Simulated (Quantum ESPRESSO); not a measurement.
# Bands of NaCl along high-symmetry lines

NaCl (space group Fm3̄m, No. 225), a = 5.620 Å. The plot shows bands calculated in Quantum ESPRESSO with the PBE functional (a plane-wave cutoff of 1034 eV). Dots are the computed points. Zero is the top of the valence band.

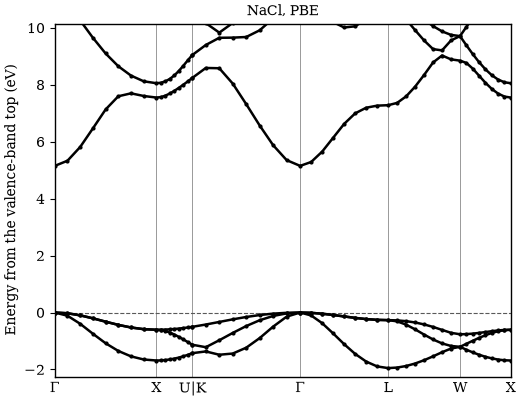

Both band edges lie at Γ on this path. The smallest gap on the path, 5.15 eV, is a vertical one to within 0.01 eV. The uppermost set of filled bands, three in number, spans 2.0 eV on these lines. PBE as a rule gives too small a gap, so the measured one is probably larger.

| point | highest filled (eV) | lowest empty (eV) | difference (eV) |
| --- | --- | --- | --- |
| Γ | 0.00 | 5.15 | 5.15 |
| X | −0.61 | 7.55 | 8.15 |
| U | −0.50 | 8.24 | 8.74 |
| K | −0.50 | 8.24 | 8.74 |
| L | −0.27 | 7.28 | 7.55 |
| W | −0.76 | 8.85 | 9.61 |

Wall times in the study that this comes from, which may hold more runs than are used here (Quantum ESPRESSO's pw.x, PBE, NaCl, 2 atoms, cutoff 76 Ry), all on 4 MPI ranks of Arm Neoverse V1, shared host:

| run | k-mesh | wall time |
| --- | --- | --- |
| SCF | 6×6×6 | 4.3 s |
| bands at fixed density | – | 4.6 s |

Each time is that of one step. Some steps read the files of earlier runs, which need not all be listed here.

[This study's Quantum ESPRESSO runs used version 7.5.]
